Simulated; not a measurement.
# Bands of AgCl along high-symmetry lines by LDA, PBEsol and PBE

Chlorargyrite (AgCl) in the cubic space group Fm3̄m; a = 5.549 Å. The same cell and path were run with LDA, PBEsol and PBE. Each set has its zero at its own valence-band top.

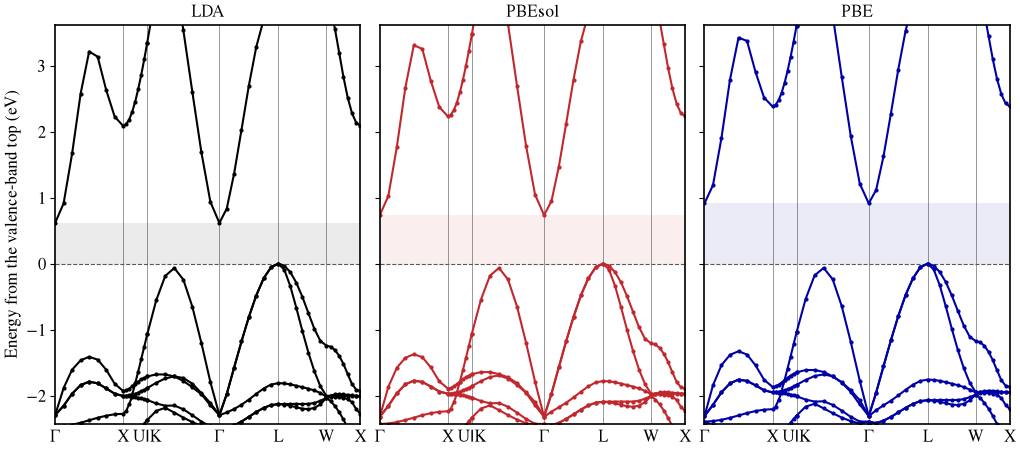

| functional | gap on the path (eV) | smallest vertical gap (eV) | valence top | conduction bottom |
| --- | --- | --- | --- | --- |
| LDA | 0.61 | 2.73 | L | Γ |
| PBEsol | 0.73 | 2.84 | L | Γ |
| PBE | 0.91 | 2.99 | L | Γ |

PBE gives the widest gap on this path, 0.91 eV, and LDA the narrowest, 0.61 eV: 0.30 eV apart. Both band edges stay at the same points. Spin–orbit coupling isn't included.

Unless a measurement is named, the values are calculated.

Wall times of the underlying runs (AgCl, 2 atoms, k-mesh 8×8×8, cutoff 420 eV), all on 4 threads of Intel Xeon 6975P-C (Granite Rapids), shared host:

| run | level | dense mesh | wall time |
| --- | --- | --- | --- |
| SCF | PBE | – | 0.67 s |
| SCF, dense-mesh levels and bands, from a saved state | PBE | 20×20×20 | 2.1 s |
| SCF | LDA | – | 0.87 s |
| SCF, dense-mesh levels and bands, from a saved state | LDA | 18×18×18 | 1.6 s |
| SCF | PBEsol | – | 0.77 s |
| SCF, dense-mesh levels and bands, from a saved state | PBEsol | 18×18×18 | 1.7 s |
